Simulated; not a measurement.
**Single-point calculation of SrTiO$_{3}$**

System: SrTiO$_{3}$ (10 atoms in the cell).
Method: DFT PBE+U, scalar-relativistic, plane waves, PAW, Ueff = 4 eV on Ti d, no spin polarisation.

The structure derives from an entry of the Crystallography Open Database. Figures and captions count atoms from 1; the log counts them from 0 in places.

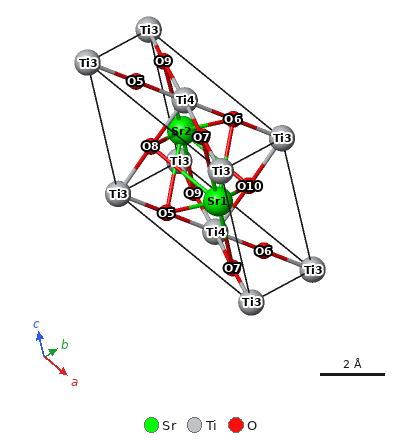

The structure as given in the input (ball-and-stick view of the cell of the calculation, seen slightly off an axis; atoms are numbered from 1 in the order of the input).

## Input file
```yaml
crystal:
  lattice:
    - [-2.7555, 2.7555, 3.898]
    - [2.7555, -2.7555, 3.898]
    - [2.7555, 2.7555, -3.898]
  atoms:
    - { symbol: Sr, position: [0.75, 0.25, 0.5] }
    - { symbol: Sr, position: [0.25, 0.75, 0.5] }
    - { symbol: Ti, position: [0.0, 0.0, 0.0] }
    - { symbol: Ti, position: [0.5, 0.5, 0.0] }
    - { symbol: O, position: [0.25, 0.25, 0.0] }
    - { symbol: O, position: [0.75, 0.75, 0.0] }
    - { symbol: O, position: [0.7451, 0.2451, 0.9902] }
    - { symbol: O, position: [0.2451, 0.2549, 0.5] }
    - { symbol: O, position: [0.2293349388, 0.7495034166, 0.0115668975] }
    - { symbol: O, position: [0.7549, 0.7451, 0.5] }
basis:
  ecutwfc: 420
  fft_grid_basis: typed
kpoints:
  mp_grid: { grid: [6, 6, 6] }
hamiltonian:
  xc: pbe
  hubbard: { sites: [{ species: Ti, l: d, u_eff: 4.0 }] }
scf:
  occupations: { method: gaussian, width: 0.05 }
output:
  forces: true
  stress: true
  eigenvalues: true
  bader: true
  write_density: true
  volumetric_format: npy
```

Machine: 2 threads of Intel Xeon @ 2.50GHz (Skylake/Cascade Lake), 32 GiB of memory available, shared host.

Run as:
```bash
dft run input.yaml --threads 2 --pin off --max-ram 4096MiB --backend cpu --events-out ev --progress --plain --runs-dir out
```

## The program's output
```
Sr: projections on atomic orbitals take those of the free atom [Ar 3d10] 4s2 4p6 5s2, of charge +0.00 (hamiltonian.pseudopotentials.projection_atoms); the dataset's partial waves leave at most 2.8e-6 of an orbital's norm unspanned inside its sphere
Ti: projections on atomic orbitals take those of the free atom [Ne] 3s2 3p6 3d2 4s2, of charge +0.00 (hamiltonian.pseudopotentials.projection_atoms); the dataset's partial waves leave at most 4.1e-7 of an orbital's norm unspanned inside its sphere
O: projections on atomic orbitals take those of the free atom [He] 2s2 2p4, of charge +0.00 (hamiltonian.pseudopotentials.projection_atoms); the dataset's partial waves leave at most 1.9e-8 of an orbital's norm unspanned inside its sphere
Engine: dft, x86_64-unknown-linux-gnu
Pseudopotentials: kind: paw
Pseudopotential: Sr, paw, valence charge 10, recommended cutoff 420 eV (normal), Sr.paw
Pseudopotential: Ti, paw, valence charge 12, recommended cutoff 420 eV (normal), Ti.paw
Pseudopotential: O, paw, valence charge 6, recommended cutoff 420 eV (normal), O.paw
Functional definition: PBE
  parameter kappa = 0.804
  parameter beta = 0.06672455060314922
  exchange = pbe_x(kappa = kappa, mu = beta*pi^2/3)
  correlation = pbe_c(beta = beta)
Crystal: 10 atoms, lattice volume = 118.387 Å³
Basis set: ecut = 420 eV, 2277 PW (Γ), exchange–correlation on 80×80×80 points (8 copies of the dense FFT grid, shifted against one another)
Bands: 50, of which v1, the nominal top of the filled ones, is band 40 counted from 1 (39 counted from 0)
Symmetry: 1 space group operations
Space group: P1 (ITA 1), of the structure as read, at distance tolerance 4.9e-5 Å
k-points: 112 of 216 (time reversal used)
Non-local potential: Sr, projectors of the file, l = 0: 3, l = 1: 2, l = 2: 2
Non-local potential: Ti, projectors of the file, l = 0: 3, l = 1: 2, l = 2: 3, l = 3: 1
Non-local potential: O, projectors of the file, l = 0: 2, l = 1: 2, l = 2: 1
PAW form: soft (Blöchl's): semilocal exchange-correlation on the pseudo side does not see the compensation charge
PAW one-centre angular grid: Sr, 110 points (default); XC on 64 Gauss nodes
PAW one-centre angular grid: Ti, 590 points (default); XC on 64 Gauss nodes
PAW one-centre angular grid: O, 110 points (default); XC on 64 Gauss nodes
Initial density: superposition of atomic densities (chi_scale 0.1, normalization cell, long waves of neutral atoms under a Hubbard term (reshape's long-wave potential 0.00 eV rms, cloud 2.61 Å wide))
Initial wavefunctions: pseudopotential atomic-orbital guess
Functional: x = pbe(κ = 0.804, μ = 0.2195149727645171), c = pbe(β = 0.06672455060314922)
SCF iter   1: F=—  HF=-15502.783296 eV  |F-HF|=—  |Δ(HF+E_count)|=         —  Δρ=6.31e-2  dr2=5.61e0  ethr=3.10e-3  ⟨swp⟩=10.1  Hψ=28459  notcnv=0  defer=1
preconditioner: auto → Resta (q_TF=auto, 2.556 Å⁻¹)  ε∞=4.8  [insulator: Δε(μ)=3.376 eV  Ē_g=13.476 eV  σ=0.050 eV  W_gap=1.00  n_scr=26 (ndim 8)  ℏωp=26.4 eV  f_vac=0.000  D(μ)=0.00/eV (n_scr^D=0)  ε∞_Penn≈4.8]
SCF iter   2: F=—  HF=-15501.880947 eV  |F-HF|=—  |Δ(HF+E_count)|=   9.02e-1  Δρ=3.52e-2  dr2=1.03e0  ethr=3.10e-3  ⟨swp⟩=3.2  Hψ=12073  notcnv=0  defer=320
SCF iter   3: F=—  HF=-15501.802840 eV  |F-HF|=—  |Δ(HF+E_count)|=   7.81e-2  Δρ=1.57e-2  dr2=2.99e-1  ethr=1.29e-3  ⟨swp⟩=2.2  Hψ=8429  notcnv=0  defer=320
SCF iter   4: F=—  HF=-15501.827386 eV  |F-HF|=—  |Δ(HF+E_count)|=   2.45e-2  Δρ=5.46e-3  dr2=2.37e-2  ethr=3.73e-4  ⟨swp⟩=2.5  Hψ=9838  notcnv=0  defer=320
SCF iter   5: F=—  HF=-15501.834990 eV  |F-HF|=—  |Δ(HF+E_count)|=   7.60e-3  Δρ=1.49e-3  dr2=2.41e-3  ethr=2.97e-5  ⟨swp⟩=2.2  Hψ=8847  notcnv=0  defer=305
SCF iter   6: F=—  HF=-15501.835749 eV  |F-HF|=—  |Δ(HF+E_count)|=   7.59e-4  Δρ=6.49e-4  dr2=5.86e-4  ethr=3.01e-6  ⟨swp⟩=2.1  Hψ=8202  notcnv=0  defer=305
SCF iter   7: F=—  HF=-15501.835715 eV  |F-HF|=—  |Δ(HF+E_count)|=   3.47e-5  Δρ=1.61e-4  dr2=2.64e-5  ethr=7.32e-7  ⟨swp⟩=2.0  Hψ=7296  notcnv=0  defer=305
SCF iter   8: F=—  HF=-15501.835749 eV  |F-HF|=—  |Δ(HF+E_count)|=   3.47e-5  Δρ=7.49e-5  dr2=6.67e-6  ethr=3.29e-8  ⟨swp⟩=2.0  Hψ=8813  notcnv=0  defer=305
SCF iter   9: F=—  HF=-15501.835751 eV  |F-HF|=—  |Δ(HF+E_count)|=   1.42e-6  Δρ=3.62e-5  dr2=1.53e-6  ethr=8.34e-9  ⟨swp⟩=2.0  Hψ=8603  notcnv=0  defer=305
SCF iter  10: F=-15501.835751 eV  HF=-15501.835751 eV  |F-HF|=1.07e-8  |Δ(HF+E_count)|=   1.17e-7  Δρ=7.99e-6  dr2=7.13e-8  ethr=1.25e-10  ⟨swp⟩=14.9  Hψ=30494  notcnv=0
SCF 1 converged in 10 iterations: F = -15501.835751 eV  dr2 = 7.13e-8
  greatest PAW one-centre occupation: 0.999 electrons in one spin orbital (limit 2), on the Ti atom at site 2 (counted from 0), in its partial waves of l = 0
```

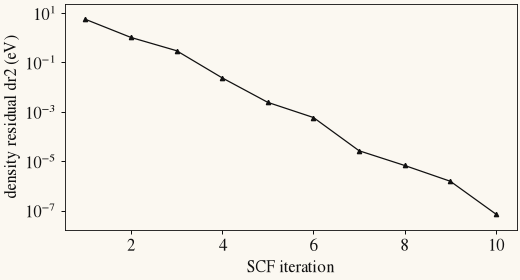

Convergence of the self-consistent field: density residual dr2 against the SCF iteration. The residual falls at every step.

```
SCF converged after 10 iterations
Free energy (F): -15501.835751 eV
Harris-Foulkes:  -15501.835751 eV  (|F-HF|=1.07e-8)
Internal energy: -15501.835751 eV  (E = F + TS)
E sigma→0 (E₀):  -15501.835751 eV
Fermi energy:    11.451337 eV
--- Per-component energies (eV) ---
  E_band       = -406.738035
  E_kinetic    = 2099.106365
  E_local      = -4745.045276  (includes V_loc(G=0)·N_el)
  E_nonlocal   = 693.486604
  E_hartree    = 1657.153270
  E_xc         = -994.513082
  E_vxc        = -1146.573124  (∫ρ·V_xc dr)
  E_hubbard    = 6.769944  (on-site DFT+U / exact-exchange correction)
  E_vhub       = 4.651399  (the Hubbard potential's part of the band-sum identity)
  E_paw        = -8426.372628  (= ΣΔE_a)
  E_vpaw       = -626.688885  (= ΣTr[D̂ρ^β])
  E_aug_tail   = 0.015268  (compensation charges beyond the density's cutoff)
  E_ewald      = -5792.436215
  E_smearing   = -0.000000  (= −TS)
  E_closure    = -0.000000  (closes the sum)
  Σ components = -15501.835751   (vs F -15501.835751, Δ=0.00e0)
--- Forces (eV/Å), atoms counted from 1 ---
  atom   1  Sr     0.08433630     0.01807468     0.01414520
  atom   2  Sr    -0.01358260    -0.07925100     0.01371385
  atom   3  Ti     0.15939786    -0.15879771     0.01812203
  atom   4  Ti    -0.04495381     0.03371884    -0.00726184
  atom   5  O     -0.11251295     0.10885555     0.01103290
  atom   6  O      0.40392130    -0.41018688    -0.68926970
  atom   7  O      0.29303047    -0.32329466    -0.05729296
  atom   8  O      0.43280791     0.08190328     0.05824968
  atom   9  O     -1.08543682     1.07153543     0.58080646
  atom  10  O     -0.11698228    -0.34258230     0.05776332
  max |Σ_I F_I| component: 2.54e-5 eV/Å
--- Stress (GPa, compression-positive) ---
        7.368470      -0.226680      -0.040158
       -0.226680       7.418182      -0.029181
       -0.040158      -0.029181       7.174319
  P = ⅓ Tr σ = 7.3203 GPa (73.203 kbar)
--- Band table (eV; the first three rows and the last of 112) ---
  k-point 0: bands = ["-47.2845", "-47.0795", "-23.5228", "-23.5226", "-23.5140", "-23.3526", "-23.3290", "-23.3286", "-22.4878", "-22.4212", "-7.2632", "-6.1669", "-6.1426", "-5.9164", "-5.8983", "-5.8908", "-4.7430", "-4.7401", "-4.7218", "-4.4885", "-4.4864", "-4.4771", "5.4181", "6.0337", "6.0518", "6.6692", "6.6755", "6.6840", "7.2993", "7.3086", "7.3162", "9.0298", "9.0446", "9.0579", "9.8243", "9.8344", "9.8417", "10.2138", "10.2359", "10.2523", "12.6504", "12.6679", "12.6956", "14.3738", "14.3805", "14.8887", "14.9140", "14.9245", "15.6738", "15.7101"]
  k-point 1: bands = ["-47.2845", "-47.0794", "-23.5231", "-23.5204", "-23.5143", "-23.3524", "-23.3344", "-23.3284", "-22.4785", "-22.4225", "-7.2770", "-6.1770", "-6.1398", "-6.0726", "-6.0597", "-6.0505", "-4.6599", "-4.5387", "-4.5357", "-4.4720", "-4.4558", "-4.3055", "5.5531", "6.0473", "6.4267", "6.4416", "6.8046", "6.8191", "6.9506", "7.2909", "7.3068", "8.7153", "8.7683", "8.8486", "9.0967", "9.6895", "9.6998", "9.9043", "9.9230", "10.2159", "12.7248", "13.1326", "13.1378", "14.3961", "14.7273", "14.7385", "14.8446", "15.1207", "16.1243", "16.1429"]
  k-point 2: bands = ["-47.2840", "-47.0790", "-23.5252", "-23.5237", "-23.5150", "-23.3520", "-23.3356", "-23.3281", "-22.4609", "-22.4249", "-7.3780", "-6.3844", "-6.3032", "-6.2877", "-6.1153", "-6.0413", "-4.4788", "-4.4505", "-4.4452", "-4.2146", "-4.2039", "-4.0162", "5.5853", "5.9766", "6.0371", "6.2121", "7.1760", "7.1993", "7.2814", "7.2963", "7.6161", "8.0697", "8.2543", "8.2691", "8.4463", "9.1706", "9.1733", "9.5099", "9.5308", "10.1764", "12.7971", "13.9296", "13.9573", "14.4018", "14.4706", "14.5110", "14.7469", "16.0974", "16.3358", "17.0745"]
  k-point 111: bands = ["-47.2836", "-47.0786", "-23.5314", "-23.5239", "-23.5163", "-23.3518", "-23.3312", "-23.3283", "-22.4531", "-22.4255", "-7.4436", "-6.5275", "-6.3987", "-6.3872", "-6.1200", "-5.9186", "-4.4349", "-4.4329", "-4.3825", "-4.0769", "-4.0683", "-3.8954", "5.5850", "5.7458", "5.8281", "6.0219", "7.2748", "7.2888", "7.5213", "7.5357", "7.7113", "8.0425", "8.0537", "8.2389", "8.3919", "8.6635", "8.6731", "9.4446", "9.4648", "10.1428", "12.8094", "14.2051", "14.2756", "14.4000", "14.4338", "14.5018", "14.7158", "15.4015", "16.6380", "17.5636"]
Occupation matrices written to [file]
--- Bader charges: 10 sites ---
  site symbol  charge [e]  shift [e]
     0     Sr      1.5847     0.0000
     1     Sr      1.5843     0.0000
     2     Ti      2.3676     0.0047
     3     Ti      2.3599     0.0039
     4      O     -1.3178     0.0014
     5      O     -1.3160     0.0014
     6      O     -1.3161     0.0014
     7      O     -1.3173     0.0014
     8      O     -1.3116     0.0016
     9      O     -1.3176     0.0014
  estimated error of the sums over rays = 5.4e-4 e
```

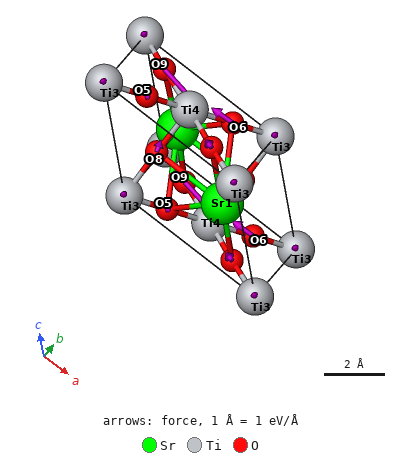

Forces on the atoms as pink arrows (ball-and-stick view of the cell of the calculation, seen slightly off an axis; atoms are numbered from 1 in the order of the input); the smallest are left out. The largest act on O9 (1.63 eV/Å); O6 (0.90 eV/Å). The geometry is not a stationary point of this energy.

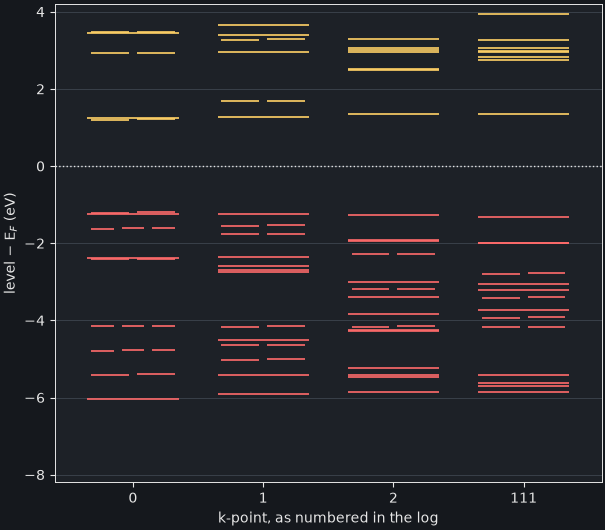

Kohn–Sham levels near the Fermi level (dotted) at the few k-points that the log prints; levels within 0.02 eV of each other stand side by side. Among these points the highest filled and lowest empty levels are 2.40 eV apart, which is the gap on the mesh.

## Key numbers

| quantity | value |
| --- | --- |
| outcome | converged |
| space group (tolerance 0.01 Å) | P1 (1) |
| electrons treated | 80 |
| free energy | −15501.8358 eV |
| Fermi energy | 11.451 eV |
| gap on the k-point mesh | 2.40 eV |
| pressure | 7.32 GPa |
| largest force (length of the vector) | 1.632 eV/Å |
| wall time | 2 min (CPU time 3.9 min) |
| peak memory | 1.1 GiB |

The cell is under a pressure of 7.3 GPa at this level, so it is not at its equilibrium volume.
